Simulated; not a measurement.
# Ta_i (4-fold void) (+1) in a 80-atom cell of LiTaO3 (R3c), part 2 of 2

How does the lattice of LiTaO3 (R3c) respond to Ta_i (4-fold void) at charge +1, and which states lie at the filling edge? The model is a cell of 80 host atoms with 1 Ta put in.

Plane-wave PAW DFT, PBEsol; relaxation and single points of a defect supercell at fixed charge in a uniform background.

So far: Set-up; Geometry, PBEsol.

## Step 2: Geometry, PBEsol (continued)

Level of this step: plane-wave PAW DFT, PBEsol; relaxation of all atoms of a defect supercell at fixed charge in a uniform background.

The steps of the relaxation:

```
step  energy less that of the first step (eV)  largest force component (eV/Å)
   1                                   0.0000                         21.8286
   2                                  -7.0316                          6.3419
   3                                  -9.9997                          3.7292
   4                                 -11.0492                          1.4038
   5                                 -11.0901                          0.8835
   6                                 -11.3605                          0.1706
   7                                 -11.3739                          0.1308
   8                                 -11.2383                          0.6421
   9                                 -11.3846                          0.0341
  10                                 -11.3855                          0.0360
  11                                 -11.3863                          0.0186
```

Relaxation step 8 was tried and not accepted.

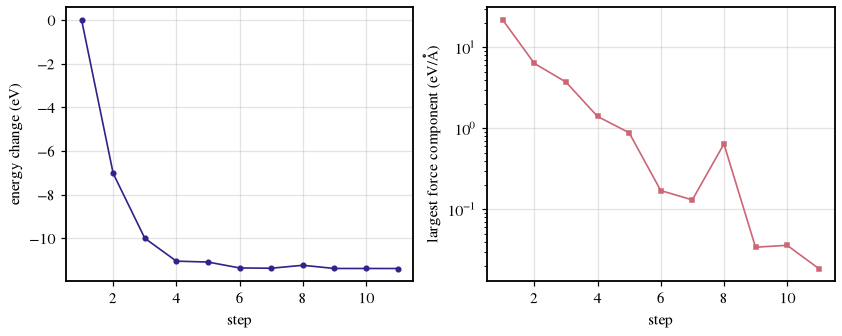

Energy and largest force along the relaxation.

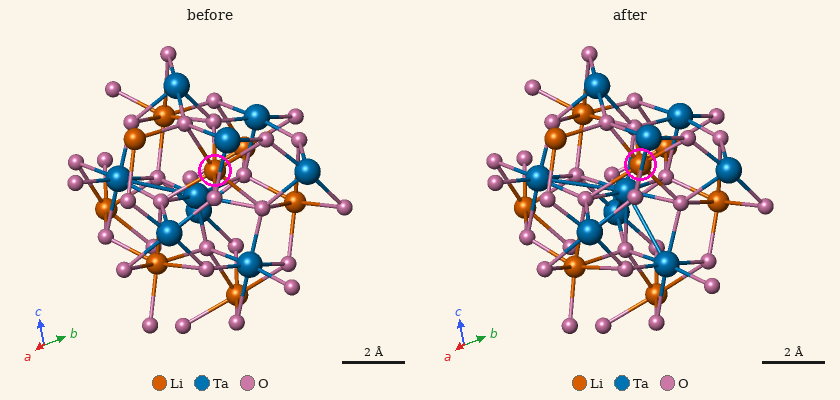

Before and after: the atoms that start within 5 Å of the centre. Li2, which moves most, is ringed if it is among them.

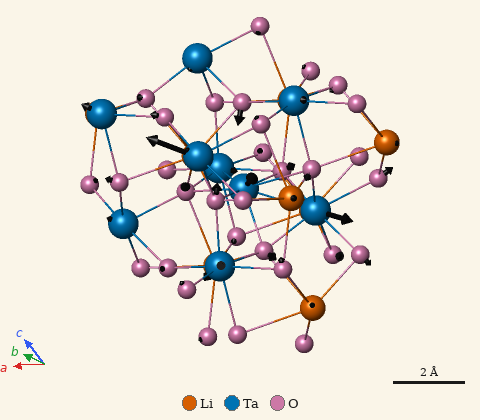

Displacements in the relaxation from the typed sites near the centre, exaggerated; the longest in the cell stands for 0.63 Å.

The atoms that moved most (Å, from the sites as typed, ahead of the random displacement):

```
atom      dx      dy      dz  length
 Li2  -0.051   0.071   0.626   0.632
 Ta4   0.008  -0.065  -0.404   0.409
Ta81  -0.343   0.014   0.036   0.345
 Li1   0.008   0.022  -0.294   0.295
 O16   0.088   0.203  -0.050   0.227
 O27   0.001  -0.169   0.029   0.172
Li41   0.139   0.078   0.015   0.160
 O48  -0.139   0.021   0.069   0.156
```

The largest force component ends at 0.0186 eV/Å, within the tolerance of 0.02 eV/Å. The energy fell by 11.39 eV, counted from the randomly displaced start.

Neighbours of Ta81 at the end:

```
atom  distance (Å)
  O5         2.051
 O48         2.073
  O9         2.093
 O16         2.117
 O27         2.133
 O10         2.145
 Li2         2.401
 Ta4         2.539
```

## Step 3: Levels and charges at this geometry

Defect states can disperse in a cell of this size, so the energy is taken again at a 2×2×2 shifted mesh, on the relaxed structure. This run also reports how far each state near the gap is spread.

The sampling is now a 2×2×2 shifted mesh.

qp1.point/input.yaml reads:

```yaml
crystal:
  checkpoint: "../qp1.relax.run"
  host: checkpoint
total_charge: 1
basis:
  ecutwfc: 420
  xc_grid: 2
hamiltonian:
  xc: pbesol
kpoints:
  mp_grid: { grid: [2, 2, 2], shift: [0.5, 0.5, 0.5] }
scf:
  occupations: { method: fermi_dirac, width: 0.01 }
  max_iter: 100
output:
  forces: true
  eigenvalues: true
  charged_corrections:
    epsilon: [5.06, 5.06, 5.17]
    static_epsilon: [42.66, 42.66, 37.55]
    defect_position: [0.37181, 0.285581, 0.319469]
  eigenstates: { localisation: true }
  populations: true
  band_densities: [{ bands: [v1, v1] }, { bands: [c1, c1] }]
  write_density: true
  write_potential: true
  volumetric_format: npy
  elf: true
checkpoint:
  read: "../qp1.relax.run"
  write: "../qp1.point.run"
  compress: false
  write_wavefunctions: false
  write_every: 100000
```

Launch:

```sh
dft run input.yaml --threads 4 --pin off --max-ram 14131MiB --backend cpu --events-out ev --progress --plain --runs-dir out
```

Numbers of over 12 decimals in the logs are rounded to 6 here.

Log:

```text
[...]
crystal.checkpoint: the structure is that of <dir>, a `relax` run, at its step 11: its result, under pbesol at a charge of 1 e; 81 atoms read, 0 with a starting moment; crystal.structure_sha256 for this input is
[...]
Crystal: 81 atoms, lattice volume = 840.170 Å³
Basis set: ecut = 420 eV, 16399 PW (Γ), exchange–correlation on 150×150×150 points (8 copies of the dense FFT grid, shifted against one another)
Bands: 359, of which v1, the nominal top of the filled ones, is band 278 counted from 1 (277 counted from 0)
Symmetry: 1 space group operations
[...]
k-points: 4 of 8 (time reversal used)
[...]
Stability of the state it starts from, as read at its close in the unpolarized treatment: not read negative (Ritz values of 1 − χ₀K, real part plus size of imaginary part, from 1.2 to 1.5, by its mixing steps under no symmetry)
[...]
iter 1 solved again at ethr=1.61e-6 eV; its pass at ethr=3.10e-3 eV (dr2=8.95e-3 eV) is discarded
[...]
SCF iter   8: F=-196985.136024 eV  HF=-196985.136024 eV  |F-HF|=1.70e-8  |Δ(HF+E_count)|=   3.72e-8  Δρ=1.63e-6  dr2=3.33e-8  ethr=1.80e-11  ⟨swp⟩=10.5  Hψ=8191  notcnv=0
SCF 1 converged in 8 iterations: F = -196985.136024 eV  dr2 = 3.33e-8
[...]
SCF converged after 8 iterations
Free energy (F): -196985.136024 eV
[...]
Internal energy: -196985.136024 eV  (E = F + TS)
E sigma→0 (E₀):  -196985.136024 eV
Entropy (-TS):   -0.000000 eV (-0.000 meV/atom)
Fermi energy:    11.778773 eV
[...]
--- Forces (eV/Å), atoms counted from 1 ---
  atom   1  Li    -0.00185919     0.00076404     0.00777091
  atom   2  Li    -0.00038480    -0.00594287    -0.00032935
  [... 1 atom left out ...]
  atom   4  Ta     0.01282641     0.03505987     0.02552408
  atom   5  O      0.01319976     0.00135866     0.01291594
  [... 3 atoms left out ...]
  atom   9  O      0.02307833    -0.03188238    -0.01478525
  atom  10  O     -0.04624283    -0.03732352    -0.05464083
  [... 5 atoms left out ...]
  atom  16  O     -0.02892800    -0.03377959     0.00963384
  [... 6 atoms left out ...]
  atom  23  Ta     0.11234184     0.08803116     0.07194735
  [... 3 atoms left out ...]
  atom  27  O      0.01741235    -0.02779529    -0.00635667
  [... 20 atoms left out ...]
  atom  48  O     -0.03977614    -0.01055014    -0.01868603
  [... 32 atoms left out ...]
  atom  81  Ta     0.02741335     0.04230946     0.01494406
  max |Σ_I F_I| component: 6.92e-5 eV/Å
[...]
F Makov-Payne    = n/a  (the rows are of the electrons' constant alone; dft place-levels tells what screens the charge)
[...]
--- Band table (eV) ---
[...]
[... further k-points left out ...]
--- Löwdin populations: 81 sites ---
  site symbol       q [e]
     0     Li      2.2765
     1     Li      2.2894
  [... 1 atom left out ...]
     3     Ta     11.5555
     4      O      6.6808
  [... 3 atoms left out ...]
     8      O      6.7541
     9      O      6.7120
  [... 5 atoms left out ...]
    15      O      6.7357
  [... 6 atoms left out ...]
    22     Ta     11.4839
  [... 3 atoms left out ...]
    26      O      6.7044
  [... 20 atoms left out ...]
    47      O      6.6957
  [... 32 atoms left out ...]
    80     Ta     12.0082
  spilling = 0.005224 (of n_electrons = 556.000000)
--- Band densities, each state counted as filled ---
  window                                       electrons  max residual (eV)  cut levels
  bands: [v1, v1]                               2.000000             1.1e-9           0
  bands: [c1, c1]                               2.000000             5.9e-5           0
```

The job ended after 90 s (4 threads of Arm Neoverse V2, shared host; peak memory 5.3 GiB; 5.9 min of CPU time).

The column dr2 measures how far the density is from self-consistency, as an energy; F and HF (Harris–Foulkes) agree once it is small.

Under PBEsol at a 2×2×2 shifted mesh the largest force component on this structure is 0.15 eV/Å, so it isn't at rest in these settings.

States next to the filling edge at the first k-point, on the run's own zero (eigenstates.tsv). The participation number counts the atoms that a state is spread over, of 81; bands count from 0.

```
spin  band  energy (eV)  occupation  participation  largest share on  share
both   272        7.961        2.00           24.4               O25   0.12
both   273        7.991        2.00           29.7               O50   0.08
both   274        8.035        2.00           37.6               O78   0.08
both   275        8.077        2.00           23.8               O80   0.11
both   276       10.727        2.00            8.7              Ta81   0.26
both   277       11.614        2.00            9.5              Ta81   0.25
both   278       12.000        0.00           25.5              Ta81   0.09
both   279       12.064        0.00           26.7              Ta64   0.09
both   280       12.153        0.00           33.0              Ta64   0.07
both   281       12.195        0.00           31.7              Ta64   0.07
both   282       12.234        0.00           29.6              Ta13   0.09
```

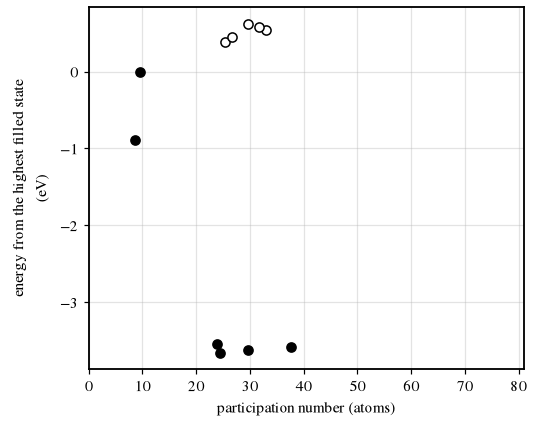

States next to the filling edge at the first k-point: energy against spread. Filled marks are occupied, open marks empty.

Under PBEsol at the first k-point of a 2×2×2 shifted mesh, the highest filled state is spread over 10 of 81 atoms, and the lowest empty one, 0.39 eV above it, is spread over 25 of 81 atoms.

Valence electrons by atom (Löwdin), nearest atoms first, with the excess over far atoms of the same element, which can also hold differences between inequivalent host sites (the log counts sites from 0):

```
atom  distance from the centre (Å)  electrons  excess
Ta81                          0.35     12.008   0.679
 O48                          1.83      6.696  -0.027
  O5                          1.97      6.681  -0.042
 O10                          1.99      6.712  -0.011
 O16                          2.30      6.736   0.013
 O27                          2.36      6.704  -0.018
  O9                          2.37      6.754   0.032
 Li2                          2.48      2.289   0.012
```

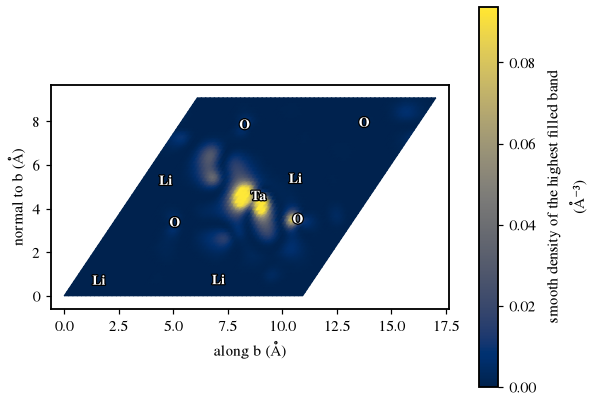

Smooth density of the highest filled band in the bc plane at fractional x = 0.372, through the centre, with atoms of Li and O and Ta within 0.45 Å of it.

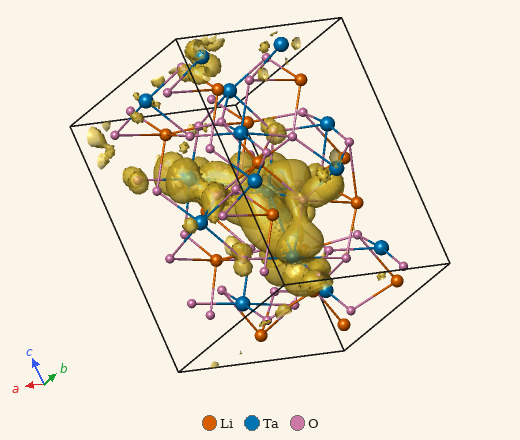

Surface of smooth density of the highest filled band = 0.011 Å⁻³, which holds about 70 % of the integral of its size.

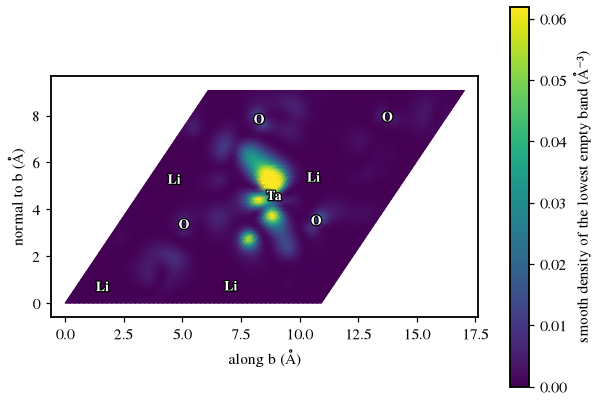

Smooth density of the lowest empty band in the bc plane at fractional x = 0.372, through the centre, with atoms of Li and O and Ta within 0.45 Å of it.

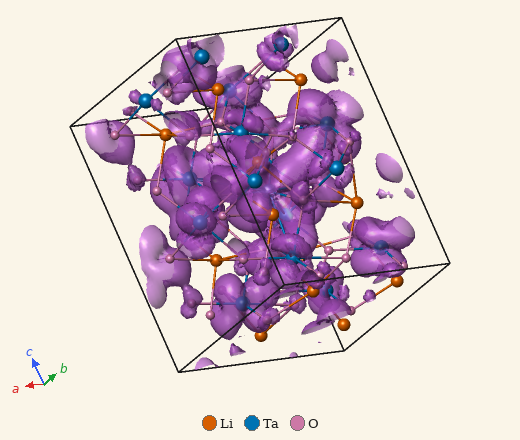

Surface of smooth density of the lowest empty band = 0.0053 Å⁻³, which holds about 70 % of the integral of its size.

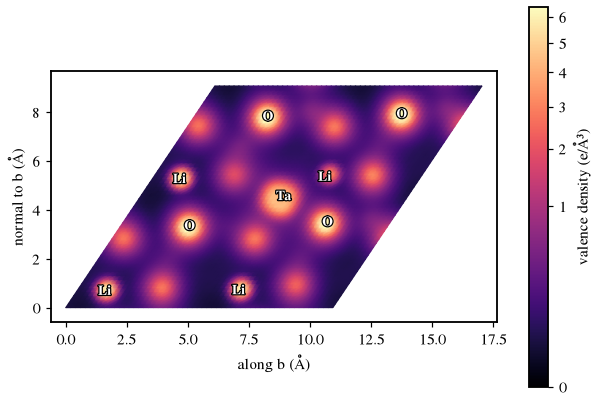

Valence density in the bc plane at fractional x = 0.372, through the centre, with atoms of Li and O and Ta within 0.45 Å of it. It is the smooth field of the valence electrons, not physical close to the nuclei. The colour scale is stretched toward low values.

## Step 4: Outcome

```json
{
  "charge": "+1",
  "total moment": "none, the run has no spin polarisation",
  "energy gained in the first finished relaxation of this state as set up": "11.39 eV, from the start as set up",
  "largest displacement from the places given at the start": "0.63 Å",
  "neighbours of Ta81": "O 2.05, O 2.07, O 2.09, O 2.12, O 2.13, O 2.14 Å",
  "highest filled state at the first k-point": "spread over 10 of 81 atoms",
  "lowest empty state at the first k-point": "0.39 eV above it, spread over 25 of 81 atoms"
}
```

**Reading.** At charge +1 the cell relaxes by 11.39 eV from its start (a figure that depends in part on that start) in its first finished relaxation; after the last one (PBEsol) atoms stand up to 0.63 Å from the places given at the start; at the first k-point the highest filled state is spread over 10 of 81 atoms and the lowest empty one lies 0.39 eV above it. The energy fell by 11.386 eV from the randomly displaced start; against the sites as typed, Li2 ends farthest off, by 0.63 Å. What this leaves open: PBEsol makes the gap too small and tends to spread out bound carriers; spin–orbit coupling, which can matter with heavy atoms, is left out; force components of up to 0.15 eV/Å remain in a run at the final settings.

[Logs are printed without paths, hosts, clocks, repeated set-up lines and the standing remarks that a program may print on its own settings, such as how far it seeks lower states.]

[Hosts, paths, dates, database ids (printed as entryN), source tags and the programs' standing remarks are cut or masked in the printed files.]

[A defect's name tells the site on which it was built; relaxed atoms can leave that site.]

[For some hosts the program warned that the k-mesh of the response run may be too coarse for force constants and the static dielectric constant; such warnings are not shown here.]
